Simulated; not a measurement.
# How the atoms of HfO₂ vibrate

HfO₂, monoclinic, space group P2₁/c (No. 14). The arrows show how the atoms move in three of the vibrations at the zone centre; half a period later all arrows turn round. Modes computed with LDA by linear response (a plane-wave cutoff of 420 eV and 4 × 4 × 4 k-points), at the computed lattice constants.

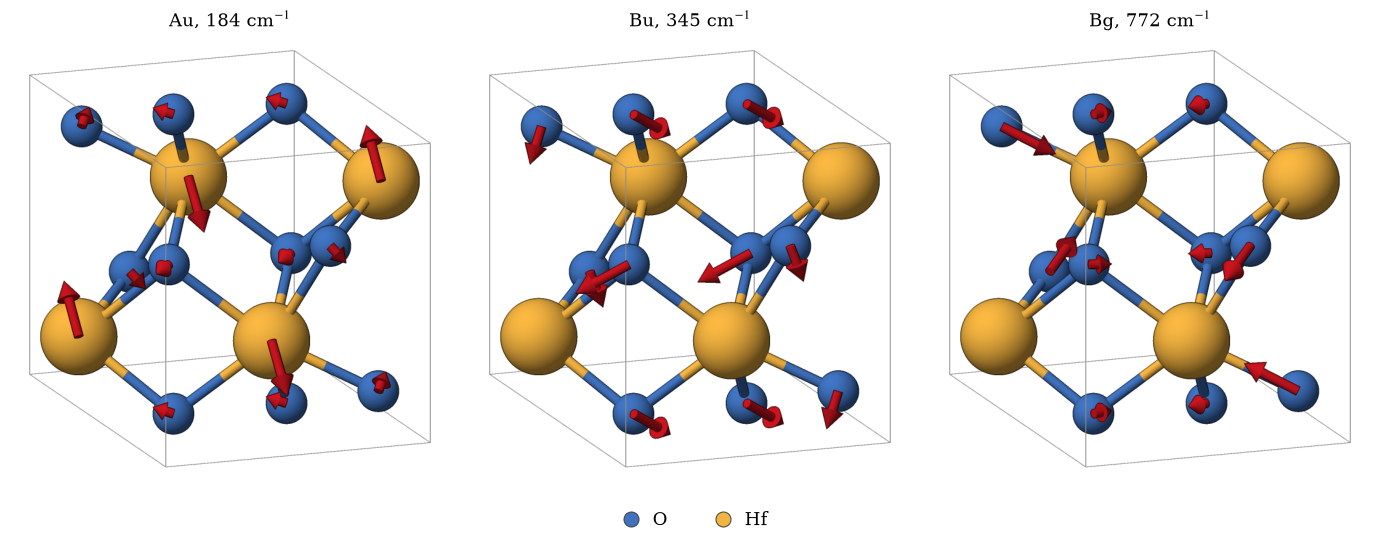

- The Au mode at 184 cm⁻¹: Hf has 98 % of the kinetic energy.
- The Bu mode at 345 cm⁻¹: O has 90 % of the kinetic energy. It absorbs infrared light.
- The Bg mode at 772 cm⁻¹: O has 99 % of the kinetic energy. It absorbs no infrared light.
- For polar vibrations these are the transverse frequencies; the longitudinal partner, which the crystal's own electric field lifts, lies higher.

The run (DFPT phonons, LDA, HfO2, 12 atoms, k-mesh 4×4×4, cutoff 420 eV) took 5.8 min on 8 threads of Arm Neoverse N1, shared host.
